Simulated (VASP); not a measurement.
# GeI2: band edges, masses and strain, part 5 of 10

Aim: the gap of GeI2, the masses at its band edges and their response to strain. The start is a cell from a database of measured crystal structures.

VASP 6.6.1, plane waves and PAW; the level of theory is named at each step.

So far, least gap on mesh and path (eV): step 3 (bands on a dense mesh, PBEsol) 1.80; step 5 (bands with spin-orbit coupling, PBEsol, spin-orbit coupling) 1.66.

The database entry behind the starting cell has ideal inner coordinates that were not refined, so it need not match the best structure at ambient conditions.

### 7. Dielectric tensor, Born charges and zone-centre modes (continued)

Level of this step: PBEsol; plane waves and PAW (Ge_d, I) (VASP).

Parts of OUTCAR (step 7):

```text
   k-points           NKPTS =    100   k-points in BZ     NKDIM =    100   number of bands    NBANDS=     20

   NELECT =      28.0000    total number of electrons

  Total        0.5726103      0.5726103      0.2666099     -0.0000000      0.0000000      0.0000000
  in kB        9.1468003      9.1468003      4.2587911     -0.0000000      0.0000000      0.0000000
  external PRESSURE =       7.5174639 kB  Pullay stress =       0.0000000 kB

 POSITION                                       TOTAL-FORCE (eV/Angst)
 -----------------------------------------------------------------------------------
      0.00000      0.00000      0.00000        -0.000000      0.000000     -0.000000
     -0.00000      2.38446      1.75409        -0.000000     -0.000000     -0.000411
      2.06500      1.19223      5.03591         0.000000      0.000000      0.000411
 -----------------------------------------------------------------------------------
    total drift:                                0.000000     -0.000000     -0.000000

 MACROSCOPIC STATIC DIELECTRIC TENSOR (including local field effects in DFT)
 ------------------------------------------------------
           9.628538     0.000000     0.000000
           0.000000     9.628538     0.000000
           0.000000     0.000000     6.427691
 ------------------------------------------------------

 PIEZOELECTRIC TENSOR (including local field effects)  for field in x, y, z        (C/m^2)
          XX          YY          ZZ          XY          YZ          ZX
  --------------------------------------------------------------------------------
  x     0.00000     0.00000     0.00000     0.00000     0.00000     0.00000
  y     0.00000     0.00000     0.00000     0.00000     0.00000     0.00000
  z     0.00000     0.00000     0.00000     0.00000     0.00000     0.00000

 BORN EFFECTIVE CHARGES (including local field effects) (in |e|, cummulative output)
 ---------------------------------------------------------------------------------
 ion    1
    1     4.59233     0.00000     0.00000
    2     0.00000     4.59233     0.00000
    3    -0.00000     0.00000     1.71515
 ion    2
    1    -2.29616     0.00000     0.00000
    2     0.00000    -2.29616     0.00000
    3    -0.00000     0.00000    -0.85757
 ion    3
    1    -2.29616     0.00000     0.00000
    2     0.00000    -2.29616     0.00000
    3     0.00000     0.00000    -0.85757

 Eigenvectors and eigenvalues of the dynamical matrix
 ----------------------------------------------------

   1 f  =    5.437251 THz    34.163258 2PiTHz  181.367185 cm-1    22.486655 meV
             X         Y         Z           dx          dy          dz
      0.000000  0.000000  0.000000    -0.000000    0.000000    0.880136
     -0.000000  2.384457  1.754093    -0.000000    0.000000   -0.335678
      2.065000  1.192228  5.035907     0.000000   -0.000000   -0.335678

   2 f  =    3.132820 THz    19.684088 2PiTHz  104.499624 cm-1    12.956296 meV
             X         Y         Z           dx          dy          dz
      0.000000  0.000000  0.000000    -0.000000    0.000000   -0.000000
     -0.000000  2.384457  1.754093    -0.000000    0.000000   -0.707107
      2.065000  1.192228  5.035907     0.000000   -0.000000    0.707107

   3 f  =    2.626016 THz    16.499746 2PiTHz   87.594470 cm-1    10.860325 meV
             X         Y         Z           dx          dy          dz
      0.000000  0.000000  0.000000    -0.000000   -0.000000   -0.000000
     -0.000000  2.384457  1.754093     0.000000    0.707107    0.000000
      2.065000  1.192228  5.035907    -0.000000   -0.707107   -0.000000

   4 f  =    2.626016 THz    16.499746 2PiTHz   87.594470 cm-1    10.860325 meV
             X         Y         Z           dx          dy          dz
      0.000000  0.000000  0.000000     0.000000   -0.000000   -0.000000
     -0.000000  2.384457  1.754093    -0.707107    0.000000    0.000000
      2.065000  1.192228  5.035907     0.707107   -0.000000   -0.000000

   5 f  =    2.607599 THz    16.384026 2PiTHz   86.980132 cm-1    10.784157 meV
             X         Y         Z           dx          dy          dz
      0.000000  0.000000  0.000000    -0.000000    0.878607   -0.000000
     -0.000000  2.384457  1.754093     0.000000   -0.337675    0.000000
      2.065000  1.192228  5.035907     0.000000   -0.337675   -0.000000

   6 f  =    2.607599 THz    16.384026 2PiTHz   86.980132 cm-1    10.784157 meV
             X         Y         Z           dx          dy          dz
      0.000000  0.000000  0.000000    -0.878607   -0.000000   -0.000000
     -0.000000  2.384457  1.754093     0.337675    0.000000   -0.000000
      2.065000  1.192228  5.035907     0.337675    0.000000   -0.000000

   7 f/i=    0.017492 THz     0.109908 2PiTHz    0.583484 cm-1     0.072343 meV
             X         Y         Z           dx          dy          dz
      0.000000  0.000000  0.000000    -0.477540    0.002293    0.000000
     -0.000000  2.384457  1.754093    -0.621262    0.002983    0.000000
      2.065000  1.192228  5.035907    -0.621262    0.002983    0.000000

   8 f/i=    0.017492 THz     0.109908 2PiTHz    0.583484 cm-1     0.072343 meV
             X         Y         Z           dx          dy          dz
      0.000000  0.000000  0.000000     0.002293    0.477540    0.000000
     -0.000000  2.384457  1.754093     0.002983    0.621262    0.000000
      2.065000  1.192228  5.035907     0.002983    0.621262    0.000000

   9 f/i=    0.019010 THz     0.119446 2PiTHz    0.634119 cm-1     0.078621 meV
             X         Y         Z           dx          dy          dz
      0.000000  0.000000  0.000000     0.000000   -0.000000    0.474721
     -0.000000  2.384457  1.754093     0.000000   -0.000000    0.622350
      2.065000  1.192228  5.035907     0.000000   -0.000000    0.622350

 MACROSCOPIC STATIC DIELECTRIC TENSOR IONIC CONTRIBUTION
 ------------------------------------------------------
          24.134726    -0.000000    -0.000000
          -0.000000    24.134726    -0.000000
          -0.000000    -0.000000     0.775649
 ------------------------------------------------------

 ELASTIC MODULI CONTR FROM IONIC RELAXATION (kBar)
 Direction    XX          YY          ZZ          XY          YZ          ZX
 --------------------------------------------------------------------------------
 XX        -181.0936    -34.8701   -178.9871      0.0000    145.2178     -0.0000
 YY         -34.8701   -181.0936   -178.9871     -0.0000   -145.2178      0.0000
 ZZ        -178.9871   -178.9871   -296.6828     -0.0000      0.0000      0.0000
 XY           0.0000     -0.0000     -0.0000    -73.1117     -0.0000    139.7902
 YZ         145.2178   -145.2178      0.0000     -0.0000   -288.4380      0.0000
 ZX          -0.0000      0.0000      0.0000    139.7902      0.0000   -267.2799
 --------------------------------------------------------------------------------

 PIEZOELECTRIC TENSOR IONIC CONTR  for field in x, y, z        (C/m^2)
          XX          YY          ZZ          XY          YZ          ZX
  --------------------------------------------------------------------------------
  x     0.00000    -0.00000     0.00000    -0.00000    -0.00000     0.00000
  y     0.00000     0.00000     0.00000    -0.00000     0.00000     0.00000
  z    -0.00000    -0.00000    -0.00000    -0.00000     0.00000     0.00000

[... 7 parts as in an earlier step ...]

[... 3 further parts left out ...]
```

Energies printed during the response cycles are not total energies of the cell. The dielectric response converges more slowly with the mesh than energies do, so tensor and charges may still move on a finer one.

This step gave:

* bands: 20
* irreducible k-points: 100
* pressure of the cell: 0.7517 GPa
* largest force of the cell: 4.11e-4 eV/Å
* Fermi energy: 3.930 eV
* valence top at k: 0.08333, 0, 0.5

Electronic dielectric tensor with local fields:

```
9.63 0.00 0.00
0.00 9.63 0.00
0.00 0.00 6.43
```

Ionic part of the static dielectric tensor:

```
24.13  0.00  0.00
 0.00 24.13  0.00
 0.00  0.00  0.78
```

Born effective charge (e), principal values of the symmetric part by kind of site:

```csv
atom,atoms with these values,low,middle,high,mean
Ge1,1,1.72,4.59,4.59,3.63
I2,2,-2.30,-2.30,-0.86,-1.82
```

In full for Ge1:

```
4.59 0.00 0.00
0.00 4.59 0.00
0.00 0.00 1.72
```

Infrared lines, with heights relative to the strongest:

```csv
position (cm⁻¹),lines merged,"squared mode dipole, relative"
87,2,100
88,2,0.0
104,1,0.0
181,1,7.0
```

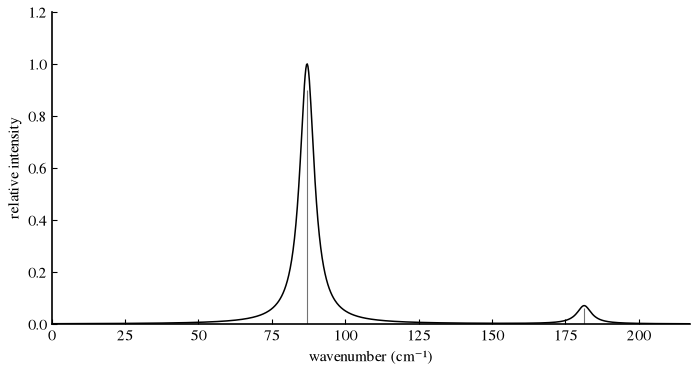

The infrared spectrum, broadened with Lorentzians of width 6 cm⁻¹; bars mark the lines.

Transverse limit, no LO-TO splitting. The modes at Γ (shares of kinetic energy by element, %):

```csv
mode,frequency (cm⁻¹),symmetry,IR,Ge %,I %
1,-0.6,acoustic,6.2e-7,23,77
2,-0.6,acoustic,1.7e-5,23,77
3,-0.6,acoustic,1.7e-5,23,77
4,87.0,Eu,0.37,77,23
5,87.0,Eu,0.37,77,23
6,87.6,Eg,0,0,100
7,87.6,Eg,0,0,100
8,104.5,A1g,0,0,100
9,181.4,A2u,0.052,77,23
```

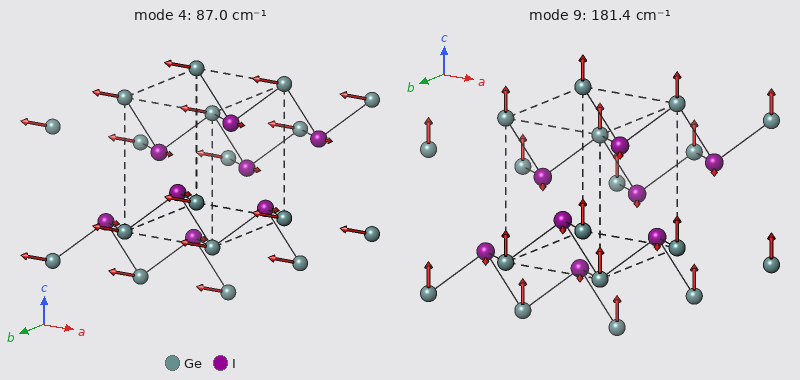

Displacement patterns of modes 4 and 9 at Γ; arrows are exaggerated. Bonds to atoms that aren't drawn are left out. 2×2×1 cells are drawn. Some periodic images of atoms are drawn too.

### 8. Bands on the mesh of the strain series

The unstrained gap is taken on the mesh of the strained cells, so that mesh errors cancel.

Input file INCAR:

```
SYSTEM = GeI2
PREC = Accurate
ENCUT = 410
EDIFF = 1E-06
NELM = 100
ISMEAR = 0
SIGMA = 0.02
LREAL = .FALSE.
ALGO = Normal
GGA = PS
NBANDS = 27
LORBIT = 11
LWAVE = .FALSE.
LCHARG = .FALSE.
KPAR = 4
ISIF = 2
```

Input file POSCAR:

```
GeI2
1.0
    4.1300000360      0.0000000000      0.0000000000
   -2.0650000180      3.5766849490      0.0000000000
    0.0000000000      0.0000000000      6.7900000000
Ge I
1 2
Direct
    0.0000000000      0.0000000000      0.0000000000
    0.3333333330      0.6666666670      0.2583347488
    0.6666666670      0.3333333330      0.7416652512
```

Input file KPOINTS:

```
Automatic mesh
0
Gamma
8 8 4
0 0 0
```

Input file KPOINTS_OPT:

```
Line mode
16
Line-mode
Reciprocal
  0.00000000   0.00000000   0.00000000 GAMMA
  0.50000000   0.00000000   0.00000000 M

  0.50000000   0.00000000   0.00000000 M
  0.33333333   0.33333333   0.00000000 K

  0.33333333   0.33333333   0.00000000 K
  0.00000000   0.00000000   0.00000000 GAMMA

  0.00000000   0.00000000   0.00000000 GAMMA
  0.00000000   0.00000000   0.50000000 A

  0.00000000   0.00000000   0.50000000 A
  0.50000000   0.00000000   0.50000000 L

  0.50000000   0.00000000   0.50000000 L
  0.33333333   0.33333333   0.50000000 H

  0.33333333   0.33333333   0.50000000 H
  0.00000000   0.00000000   0.50000000 A

  0.50000000   0.00000000   0.50000000 L
  0.50000000   0.00000000   0.00000000 M

  0.33333333   0.33333333   0.00000000 K
  0.33333333   0.33333333   0.50000000 H
```

The projector-augmented-wave data sets are Ge_d and I (PBE family, release 64).

On the command line:

```
mpirun -np 4 vasp_std
```

What it wrote:

```text
[... set-up lines as in an earlier step ...]
 entering main loop
       N       E                     dE             d eps       ncg     rms          rms(c)
DAV:   1     0.203496943145E+03    0.20350E+03   -0.10520E+04  2371   0.135E+03
DAV:   2     0.207486937189E+02   -0.18275E+03   -0.17055E+03  2135   0.466E+02
DAV:   3    -0.815003671170E+01   -0.28899E+02   -0.28620E+02  2277   0.960E+01
DAV:   4    -0.942023663774E+01   -0.12702E+01   -0.12692E+01  2276   0.228E+01
DAV:   5    -0.945753127580E+01   -0.37295E-01   -0.37292E-01  2392   0.436E+00    0.525E+00
DAV:   6    -0.942349514294E+01    0.34036E-01   -0.90310E-02  2513   0.180E+00    0.345E+00
DAV:   7    -0.942345899140E+01    0.36152E-04   -0.45566E-02  2175   0.911E-01    0.249E-01
DAV:   8    -0.942244363561E+01    0.10154E-02   -0.59811E-03  2358   0.528E-01    0.210E-01
DAV:   9    -0.942254666453E+01   -0.10303E-03   -0.59445E-04  2082   0.112E-01    0.280E-02
DAV:  10    -0.942254688923E+01   -0.22469E-06   -0.27375E-05  2321   0.292E-02    0.147E-02
DAV:  11    -0.942254957628E+01   -0.26871E-05   -0.31069E-06  2065   0.999E-03    0.384E-03
DAV:  12    -0.942254998549E+01   -0.40921E-06   -0.36353E-07  1632   0.328E-03
   1 F= -.94225500E+01 E0= -.94225500E+01  d E =-.138578E-26
 Start KPOINTS_OPT (optional k-point list driver)
k-point batch [1-35\144]
       N       E                     dE             ncg
DAV:   1    -0.646816986214E+03   -0.20864E+05     2412
DAV:   2    -0.698677189504E+04   -0.63400E+04     2153
DAV:   3    -0.797203574569E+04   -0.98526E+03     2307
DAV:   4    -0.801456148019E+04   -0.42526E+02     2302
DAV:   5    -0.801583298146E+04   -0.12715E+01     2463
DAV:   6    -0.801587602160E+04   -0.43040E-01     2437
DAV:   7    -0.801587708688E+04   -0.10653E-02     2571
DAV:   8    -0.801587710602E+04   -0.19135E-04     2156
DAV:   9    -0.801587710692E+04   -0.90576E-06     1494
[...]
k-point batch [141-144\144]
       N       E                     dE             ncg
DAV:   1     0.222154036878E+05   -0.34469E+04      285
DAV:   2     0.215022220108E+05   -0.71318E+03      256
DAV:   3     0.213912209656E+05   -0.11100E+03      264
DAV:   4     0.213864501234E+05   -0.47708E+01      264
DAV:   5     0.213863132605E+05   -0.13686E+00      290
DAV:   6     0.213863082568E+05   -0.50037E-02      288
DAV:   7     0.213863080085E+05   -0.24834E-03      295
DAV:   8     0.213863080061E+05   -0.23440E-05      264
DAV:   9     0.213863080061E+05   -0.46792E-07      197
```

Elapsed: 30 s, on 4 MPI ranks of Intel Xeon 6975P-C (Granite Rapids), shared host; peak memory 0.98 GiB; 1.9 min of CPU time.

From OUTCAR (step 8):

```text
   k-points           NKPTS =     35   k-points in BZ     NKDIM =     35   number of bands    NBANDS=     27

   NELECT =      28.0000    total number of electrons

 E-fermi :   3.9627

 k-point     1 :       0.0000    0.0000    0.0000
  band No.  band energies     occupation
    ...
     10       2.4957      2.00000
     11       2.4957      2.00000
     12       2.5255      2.00000
     13       2.6003      2.00000
     14       2.6003      2.00000
     15       5.9257      0.00000
     16       6.4034      0.00000
     17       6.4034      0.00000
     18      10.1249      0.00000
     19      10.7171      0.00000
    ...

  Total        0.5812265      0.5812265      0.2720050      0.0000000      0.0000000      0.0000000
  in kB        9.2844341      9.2844341      4.3449710      0.0000000      0.0000000      0.0000000
  external PRESSURE =       7.6379464 kB  Pullay stress =       0.0000000 kB

 POSITION                                       TOTAL-FORCE (eV/Angst)
 -----------------------------------------------------------------------------------
      0.00000      0.00000      0.00000        -0.000000      0.000000      0.000000
     -0.00000      2.38446      1.75409         0.000000      0.000000      0.000230
      2.06500      1.19223      5.03591        -0.000000     -0.000000     -0.000230
 -----------------------------------------------------------------------------------
    total drift:                                0.000000     -0.000000     -0.000000

  FREE ENERGIE OF THE ION-ELECTRON SYSTEM (eV)
  ---------------------------------------------------
  free  energy   TOTEN  =        -9.4225499855 eV

  energy  without entropy=       -9.4225499855  energy(sigma->0) =       -9.42254999

[... 8 parts as in an earlier step ...]

[... 8 further parts left out ...]
```

Numbers from this step:

```
electronic cycles                 : 12
bands                             : 27
irreducible k-points              : 35
free energy (TOTEN)               : -9.423 eV
Fermi energy                      : 3.963 eV
pressure                          : 0.7638 GPa
least gap on mesh and path        : 1.799 eV
least direct gap on mesh and path : 1.808 eV
valence top at k                  : 0.06667, 0, 0.5
```

The electronic bands at the labelled points (eV, zero at the valence-band top; v1 is the highest filled band, c1 the lowest empty one):

```csv
point,v4,v3,v2,v1,c1,c2,c3,c4
Γ,-1.33,-1.30,-1.23,-1.23,2.10,2.58,2.58,6.30
M,-2.82,-2.45,-1.25,-0.78,2.27,3.03,4.24,4.29
K,-3.52,-2.45,-2.45,-1.09,3.95,3.95,4.23,6.31
Γ,-1.33,-1.30,-1.23,-1.23,2.10,2.58,2.58,6.30
A,-1.45,-1.06,-1.06,-0.01,1.80,2.38,2.38,5.95
L,-2.63,-1.96,-1.63,-1.37,2.62,3.01,3.58,4.74
H,-3.86,-1.43,-1.43,-0.31,2.67,2.67,3.40,7.01
A,-1.45,-1.06,-1.06,-0.01,1.80,2.38,2.38,5.95
jump to L,-2.63,-1.96,-1.63,-1.37,2.62,3.01,3.58,4.74
M,-2.82,-2.45,-1.25,-0.78,2.27,3.03,4.24,4.29
jump to K,-3.52,-2.45,-2.45,-1.09,3.95,3.95,4.23,6.31
H,-3.86,-1.43,-1.43,-0.31,2.67,2.67,3.40,7.01
```

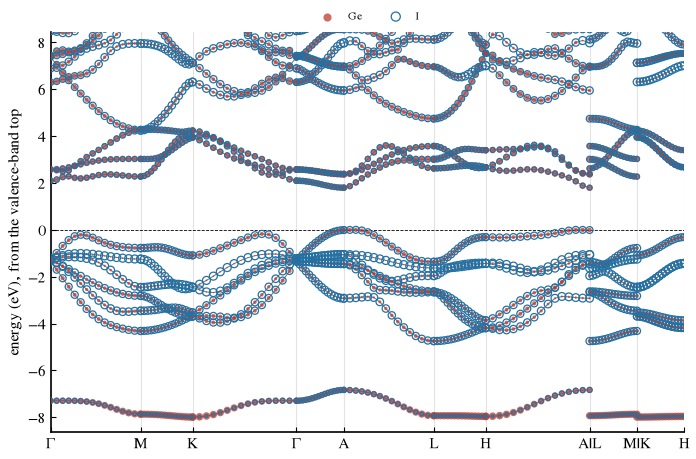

Electronic bands along the path; dots are coloured as in the legend, and their area grows with the weight.

On this path the gap is nearly direct (within 0.01 eV), 1.80 eV, with the valence top between A and L and the conduction bottom at A.

(Part 5 of 10 ends here.)

[Lines on the potential files, build, host, timing and source positions are cut from VASP's logs without a mark.]

[Logs are printed without paths, hosts, clocks, repeated set-up lines and the standing remarks that a program may print on its own settings, such as how far it seeks lower states.]

[Hosts, paths, dates, database ids (printed as entryN), source tags and the programs' standing remarks are cut or masked in the printed files.]

[In band tables of VASP the shares of atoms and orbitals are scaled to a sum of 1 inside the atoms' spheres.]
